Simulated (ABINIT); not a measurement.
## Hubbard response calculation, with input and output: MnS (part 1 of 4)

System: MnS (F-43m, 2 atoms in the cell).
Method: Kohn-Sham DFT of a periodic cell, PBEsol, DFT+U, JTH PAW PBE v2.0, spin-polarised (ABINIT 10.8.3).

The structure derives from a Materials Project entry.

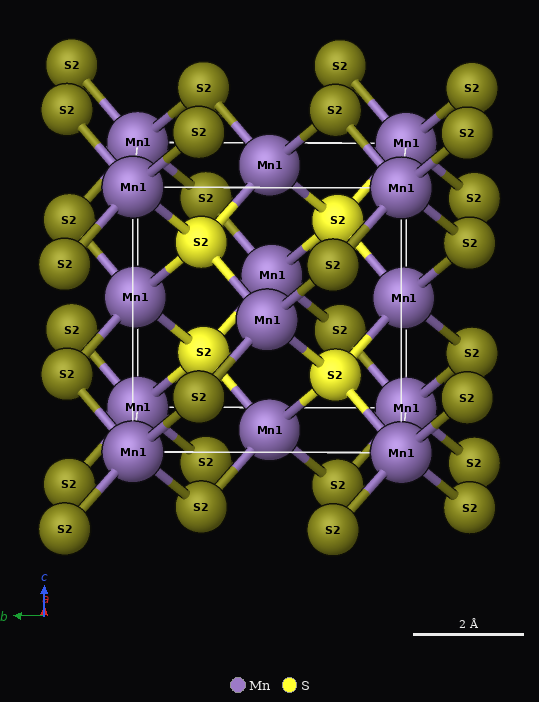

The structure (ball-and-stick view of the cell 4 times as large as that of the calculation, set on its symmetry axes, seen at an oblique angle; neighbours outside the cell are drawn fainter; atoms are numbered from 1 in the order of the input). An atom can appear more than once, as a periodic image. Near neighbours in the periodic cell (some may lie outside the picture): Mn has 4 S at 2.13 Å; S has 4 Mn at 2.13 Å.

### The input
```
# Datasets
ndtset 3

# Pseudopotentials
pp_dirpath "./"
pseudos "Mn.GGA_PBE-JTH.xml, S.GGA_PBE-JTH.xml"

# Structure
acell 3*1.0 Angstrom
rprim
     0.0000000000     2.4601213000     2.4601213000
     2.4601213000     0.0000000000     2.4601213000
     2.4601213000     2.4601213000     0.0000000000
ntypat 2
znucl 25 16
natom 2
typat 1 2
chkprim 0
chksymtnons 0
tolsym 1.0e-6
xred
            0.0            0.0            0.0
            3/4            3/4            3/4

# Plane-wave basis
ecut 26.0
pawecutdg 48.0
pawxcdev 0
ecutsm 0.5

# k points
kptopt 2
ngkpt 4 4 4
nshiftk 1
shiftk 0.0 0.0 0.0

# Exchange and correlation
ixc -116133

# Bands and occupations
nband 16
occopt 3
tsmear 0.00183747

# Spin
nsppol 2
spinat
     0.0000000000     0.0000000000     4.0000000000
     0.0000000000     0.0000000000     0.0000000000
nsym 1

# DFT+U
usepawu 1
lpawu 2 -1
upawu 0.0 0.0 eV
jpawu 0.0 0.0 eV
dmatpuopt 1

# SCF cycle
nstep 120
tolvrs 1.0e-9

# Output
prteig 0
prtebands 0
prtden 0
prtwf 0

# Linear response
irdwfk 1
macro_uj 4
pawujat 1
pawujv1 -0.1 eV
pawujv2 0.05 eV
pawujv3 0.1 eV
```

### File gs.abi
```
# Pseudopotentials
pp_dirpath "./"
pseudos "Mn.GGA_PBE-JTH.xml, S.GGA_PBE-JTH.xml"

# Structure
acell 3*1.0 Angstrom
rprim
     0.0000000000     2.4601213000     2.4601213000
     2.4601213000     0.0000000000     2.4601213000
     2.4601213000     2.4601213000     0.0000000000
ntypat 2
znucl 25 16
natom 2
typat 1 2
chkprim 0
chksymtnons 0
tolsym 1.0e-6
xred
            0.0            0.0            0.0
            3/4            3/4            3/4

# Plane-wave basis
ecut 26.0
pawecutdg 48.0
pawxcdev 0
ecutsm 0.5

# k points
kptopt 2
ngkpt 4 4 4
nshiftk 1
shiftk 0.0 0.0 0.0

# Exchange and correlation
ixc -116133

# Bands and occupations
nband 16
occopt 3
tsmear 0.00183747

# Spin
nsppol 2
spinat
     0.0000000000     0.0000000000     4.0000000000
     0.0000000000     0.0000000000     0.0000000000
nsym 1

# DFT+U
usepawu 1
lpawu 2 -1
upawu 0.0 0.0 eV
jpawu 0.0 0.0 eV
dmatpuopt 1

# SCF cycle
nstep 120
tolvrs 1.0e-9

# Output
prteig 0
prtebands 0
prtden 0
```

Run as:
```bash
abinit gs.abi > log 2>&1
ln -s gso_WFK runi_DS1_WFK
ln -s gso_WFK runi_DS2_WFK
ln -s gso_WFK runi_DS3_WFK
abinit run.abi > log 2>&1
lruj runo_DS1_LRUJ.nc runo_DS2_LRUJ.nc runo_DS3_LRUJ.nc > lruj.log 2>&1
```

### Log
```
.Version 10.8.3 of ABINIT
 DATASET    1 : space group P1 (#  1); Bravais aP (primitive triclinic)
================================================================================
 Values of the parameters that define the memory need for DATASET  1.
     intxc =       0    ionmov =       0      iscf =      17    lmnmax =      18
     lnmax =       6     mgfft =      32  mpssoang =       3    mqgrid =    3001
     natom =       2  nloc_mem =       2    nspden =       2   nspinor =       1
    nsppol =       2      nsym =       1    n1xccc =       1    ntypat =       2
    occopt =       3   xclevel =       2
       mpw =        1287          nfft =       32768          nkpt =          36
 PAW method is used; the additional fine FFT grid is defined by:
   mgfftf=        45    nfftf =     91125
================================================================================
================================================================================

 DATASET    2 : space group P1 (#  1); Bravais aP (primitive triclinic)
================================================================================
 Values of the parameters that define the memory need for DATASET  2.
     intxc =       0    ionmov =       0      iscf =      17    lmnmax =      18
     lnmax =       6     mgfft =      32  mpssoang =       3    mqgrid =    3001
     natom =       2  nloc_mem =       2    nspden =       2   nspinor =       1
    nsppol =       2      nsym =       1    n1xccc =       1    ntypat =       2
    occopt =       3   xclevel =       2
       mpw =        1287          nfft =       32768          nkpt =          36
 PAW method is used; the additional fine FFT grid is defined by:
   mgfftf=        45    nfftf =     91125
================================================================================
================================================================================

 DATASET    3 : space group P1 (#  1); Bravais aP (primitive triclinic)
================================================================================
 Values of the parameters that define the memory need for DATASET  3.
     intxc =       0    ionmov =       0      iscf =      17    lmnmax =      18
     lnmax =       6     mgfft =      32  mpssoang =       3    mqgrid =    3001
     natom =       2  nloc_mem =       2    nspden =       2   nspinor =       1
    nsppol =       2      nsym =       1    n1xccc =       1    ntypat =       2
    occopt =       3   xclevel =       2
       mpw =        1287          nfft =       32768          nkpt =          36
 PAW method is used; the additional fine FFT grid is defined by:
   mgfftf=        45    nfftf =     91125
================================================================================
================================================================================

--------------------------------------------------------------------------------
------------- Echo of variables that govern the present computation ------------
--------------------------------------------------------------------------------
 -outvars: echo values of preprocessed input variables --------
            acell      1.8897261259E+00  1.8897261259E+00  1.8897261259E+00 Bohr
              amu      5.49380500E+01  3.20660000E+01
         atvshift1      -0.00367   -0.00367   -0.00367   -0.00367   -0.00367
                         0.00367    0.00367    0.00367    0.00367    0.00367
                         0.00000    0.00000    0.00000    0.00000    0.00000
                         0.00000    0.00000    0.00000    0.00000    0.00000
         atvshift2       0.00184    0.00184    0.00184    0.00184    0.00184
                        -0.00184   -0.00184   -0.00184   -0.00184   -0.00184
                         0.00000    0.00000    0.00000    0.00000    0.00000
                         0.00000    0.00000    0.00000    0.00000    0.00000
         atvshift3       0.00367    0.00367    0.00367    0.00367    0.00367
                        -0.00367   -0.00367   -0.00367   -0.00367   -0.00367
                         0.00000    0.00000    0.00000    0.00000    0.00000
                         0.00000    0.00000    0.00000    0.00000    0.00000
          chkprim           0
      chksymtnons           0
           diemix      4.50000000E-01
        dmatpuopt           1
             ecut      2.60000000E+01 Hartree
           ecutsm      5.00000000E-01 Hartree
           irdwfk           1
              ixc     -116133
           jdtset        1    2    3
           kptopt           2
         kptrlatt        4    0    0      0    4    0      0    0    4
          kptrlen      2.62984636E+01
            lpawu           2      -1
         macro_uj        4
            natom           2
            nband          16
        natvshift        5
           ndtset           3
            ngfft          32      32      32
          ngfftdg          45      45      45
             nkpt          36
           nspden           2
           nsppol           2
            nstep         120
             nsym           1
           ntypat           2
           occopt           3
        pawecutdg      4.80000000E+01 Hartree
           pawujv1    -3.6749322176E-03 Hartree
           pawujv2     1.8374661088E-03 Hartree
           pawujv3     3.6749322176E-03 Hartree
         pawxcdev           0
           prtden           0
        prtebands           0
           prteig           0
            prtwf           0
            rprim      0.0000000000E+00  2.4601213000E+00  2.4601213000E+00
                       2.4601213000E+00  0.0000000000E+00  2.4601213000E+00
                       2.4601213000E+00  2.4601213000E+00  0.0000000000E+00
          spgroup           1
           spinat      0.0000000000E+00  0.0000000000E+00  4.0000000000E+00
                       0.0000000000E+00  0.0000000000E+00  0.0000000000E+00
           tolsym      1.00000000E-06
           tolvrs      1.00000000E-09
           tsmear      1.83747000E-03 Hartree
            typat      1  2
          usepawu           1
           useylm           1
           xangst      0.0000000000E+00  0.0000000000E+00  0.0000000000E+00
                       3.6901819500E+00  3.6901819500E+00  3.6901819500E+00
            xcart      0.0000000000E+00  0.0000000000E+00  0.0000000000E+00
                       6.9734332403E+00  6.9734332403E+00  6.9734332403E+00
             xred      0.0000000000E+00  0.0000000000E+00  0.0000000000E+00
                       7.5000000000E-01  7.5000000000E-01  7.5000000000E-01
            znucl       25.00000   16.00000

================================================================================

 chkinp: Checking input parameters for consistency, jdtset=   1.

 chkinp: Checking input parameters for consistency, jdtset=   2.

 chkinp: Checking input parameters for consistency, jdtset=   3.

================================================================================
== DATASET  1 ==================================================================

--- !DatasetInfo
iteration_state: {dtset: 1, }
dimensions: {natom: 2, nkpt: 36, mband: 16, nsppol: 2, nspinor: 1, nspden: 2, mpw: 1287, }
cutoff_energies: {ecut:  26.0, pawecutdg:  48.0, }
electrons: {nelect:   2.10000000E+01, charge:   0.00000000E+00, occopt:   3.00000000E+00, tsmear:   1.83747000E-03, }
meta: {optdriver: 0, ionmov: 0, optcell: 0, iscf: 17, paral_kgb: 0, }
...

 Real(R)+Recip(G) space primitive vectors, cartesian coordinates (Bohr,Bohr^-1):
 R(1)=  0.0000000  4.6489555  4.6489555  G(1)= -0.1075510  0.1075510  0.1075510
 R(2)=  4.6489555  0.0000000  4.6489555  G(2)=  0.1075510 -0.1075510  0.1075510
 R(3)=  4.6489555  4.6489555  0.0000000  G(3)=  0.1075510  0.1075510 -0.1075510
 Unit cell volume ucvol=  2.0095377E+02 bohr^3
 Angles (23,13,12)=  6.00000000E+01  6.00000000E+01  6.00000000E+01 degrees

 Coarse grid specifications (used for wave-functions):

 getcut: wavevector=  0.0000  0.0000  0.0000  ngfft=  32  32  32
         ecut(hartree)=     26.000   => boxcut(ratio)=   2.12045

 Fine grid specifications (used for densities):

 getcut: wavevector=  0.0000  0.0000  0.0000  ngfft=  45  45  45
         ecut(hartree)=     48.000   => boxcut(ratio)=   2.14584

--- Pseudopotential description ------------------------------------------------
- pspini: atom type   1  psp file is ./Mn.GGA_PBE-JTH.xml
 Pseudopotential format is: paw10
 basis_size (lnmax)=  6 (lmn_size= 18), orbitals=   0   0   1   1   2   2
 Spheres core radius: rc_sph= 2.11191681
 Shapefunction is SIN type: shapef(r)=[sin(pi*r/rshp)/(pi*r/rshp)]**2
 Radius for shape functions =  1.80270168
 Compensation charge density is not taken into account in XC energy/potential

- pspini: atom type   2  psp file is ./S.GGA_PBE-JTH.xml
 Pseudopotential format is: paw10
 basis_size (lnmax)=  4 (lmn_size=  8), orbitals=   0   0   1   1
 Spheres core radius: rc_sph= 1.90380259
 Shapefunction is SIN type: shapef(r)=[sin(pi*r/rshp)/(pi*r/rshp)]**2
 Radius for shape functions =  1.40128485
 Compensation charge density is not taken into account in XC energy/potential

   6.94595831E+02                                ecore*ucvol(ha*bohr**3)
--------------------------------------------------------------------------------

-inwffil : will read wavefunctions from disk file runi_DS1_WFK

 ******************************************
 DFT+U Method used: FLL
 ******************************************

================================================================================

--- !BeginCycle
iteration_state: {dtset: 1, }
solver: {iscf: 17, nstep: 120, nline: 4, wfoptalg: 10, }
tolerances: {tolvrs: 1.00E-09, }
...

     iter   Etot(hartree)      deltaE(h)  residm     nres2   difmagsph maxmagsph
 ETOT  1  -115.07765063864    -1.151E+02 2.974E-04 4.348E-02 2.320E-01 2.320E-01
 ETOT  2  -115.07767967938    -2.904E-05 1.486E-04 3.667E-02 1.927E-02 2.513E-01
 ETOT  3  -115.07772614297    -4.646E-05 6.689E-05 2.210E-02 3.269E-02 2.840E-01
 ETOT  4  -115.07784370311    -1.176E-04 1.346E-04 4.525E-02 1.019E-01 3.858E-01
 ETOT  5  -115.07786378861    -2.009E-05 6.929E-05 6.819E-03 7.976E-02 4.656E-01
 ETOT  6  -115.07782525020     3.854E-05 8.448E-05 9.316E-03 7.161E-02 3.940E-01
 ETOT  7  -115.07791328472    -8.803E-05 7.667E-05 2.741E-03 1.597E-01 5.537E-01
 ETOT  8  -115.07792456938    -1.128E-05 5.804E-05 2.156E-03 3.894E-02 5.148E-01
 ETOT  9  -115.07791178383     1.279E-05 5.000E-05 8.331E-03 1.519E-01 6.667E-01
 ETOT 10  -115.07793131345    -1.953E-05 6.889E-05 4.025E-03 2.026E-02 6.465E-01
 ETOT 11  -115.07792452732     6.786E-06 6.309E-05 2.404E-03 1.300E-01 5.165E-01
 ETOT 12  -115.07794484864    -2.032E-05 5.924E-05 1.311E-04 8.230E-02 5.988E-01
 ETOT 13  -115.07792692495     1.792E-05 5.397E-05 2.454E-03 8.179E-02 5.170E-01
 ETOT 14  -115.07794442432    -1.750E-05 4.952E-05 2.347E-04 6.305E-02 5.801E-01
 ETOT 15  -115.07794458119    -1.569E-07 4.781E-05 2.641E-04 7.283E-04 5.793E-01
 ETOT 16  -115.07794496520    -3.840E-07 4.808E-05 1.976E-04 3.213E-03 5.826E-01
 ETOT 17  -115.07794502558    -6.038E-08 6.836E-05 2.130E-04 1.872E-04 5.827E-01
 ETOT 18  -115.07794607394    -1.048E-06 5.275E-05 5.363E-05 2.788E-02 6.106E-01
 ETOT 19  -115.07794618517    -1.112E-07 6.298E-05 6.578E-05 1.082E-02 5.998E-01
 ETOT 20  -115.07794636186    -1.767E-07 4.926E-05 4.378E-06 4.828E-03 6.046E-01
 ETOT 21  -115.07794637805    -1.619E-08 5.943E-05 1.412E-06 1.390E-03 6.060E-01
 ETOT 22  -115.07794637783     2.218E-10 4.606E-05 2.848E-07 5.009E-05 6.060E-01
 ETOT 23  -115.07794637821    -3.796E-10 5.414E-05 5.021E-07 5.467E-05 6.059E-01
 ETOT 24  -115.07794637876    -5.530E-10 4.246E-05 4.407E-08 9.618E-05 6.058E-01
 ETOT 25  -115.07794637886    -1.001E-10 4.861E-05 7.166E-09 1.387E-04 6.057E-01
 ETOT 26  -115.07794637890    -4.043E-11 3.900E-05 4.114E-09 2.950E-05 6.057E-01
 ETOT 27  -115.07794637891    -3.979E-12 4.279E-05 2.854E-10 1.942E-05 6.056E-01

 At SCF step   27       nres2   =  2.85E-10 < tolvrs=  1.00E-09 =>converged.

 Cartesian components of stress tensor (hartree/bohr^3)
  sigma(1 1)= -3.86161943E-05  sigma(3 2)= -3.34960451E-09
  sigma(2 2)= -3.86162136E-05  sigma(3 1)=  7.34361041E-11
  sigma(3 3)= -3.86161677E-05  sigma(2 1)=  7.28615973E-11

--- !ResultsGS
iteration_state: {dtset: 1, }
comment   : Summary of ground state results
lattice_vectors:
- [  0.0000000,   4.6489555,   4.6489555, ]
- [  4.6489555,   0.0000000,   4.6489555, ]
- [  4.6489555,   4.6489555,   0.0000000, ]
lattice_lengths: [   6.57462,    6.57462,    6.57462, ]
lattice_angles: [ 60.000,  60.000,  60.000, ] # degrees, (23, 13, 12)
lattice_volume:   2.0095377E+02
convergence: {deltae: -3.979E-12, res2:  2.854E-10, residm:  4.279E-05, diffor: null, }
etotal    :  -1.15077946E+02
entropy   :   0.00000000E+00
fermie    :   2.91518738E-01
cartesian_stress_tensor: # hartree/bohr^3
- [ -3.86161943E-05,   7.28615973E-11,   7.34361041E-11, ]
- [  7.28615973E-11,  -3.86162136E-05,  -3.34960451E-09, ]
- [  7.34361041E-11,  -3.34960451E-09,  -3.86161677E-05, ]
pressure_GPa:   1.1361E+00
xred      :
- [  0.0000E+00,   0.0000E+00,   0.0000E+00, Mn]
- [  7.5000E-01,   7.5000E-01,   7.5000E-01,  S]
cartesian_forces: # hartree/bohr
- [ -1.71422922E-07,  -4.91456139E-09,  -7.48784373E-09, ]
- [  1.71422922E-07,   4.91456139E-09,   7.48784373E-09, ]
force_length_stats: {min:   1.71656747E-07, max:   1.71656747E-07, mean:   1.71656747E-07, }
...

 Integrated electronic and magnetization densities in atomic spheres:
 ------------------------------------------------------------------------------------------------------------
 Radius=ratsph(iatom), smearing ratsm=  0.0000. Diff(up-dn)=approximate z local magnetic moment.
    Atom    Radius    up_density   dn_density  Total(up+dn)  Diff(up-dn)
    1 Mn   2.11192     7.047802     6.442164     13.489967     0.605638
    2  S   1.90380     1.848058     1.872740      3.720798    -0.024682
 ------------------------------------------------------------------------------------------------------------
  Sum:                 8.895861     8.314904     17.210765     0.580957
 Total magnetization (from the atomic spheres):                0.580957
 Total magnetization (exact up - dn):                          0.614538

 ---------- DFT+U DATA ---------------------------------------------------

 ====== For Atom     1, occupations for correlated orbitals. lpawu =   2
```

The ABINIT run behind this (2 atoms in its input) took 10 min of wall time on one thread of Arm Neoverse V1. The host was shared, so the time is rough.
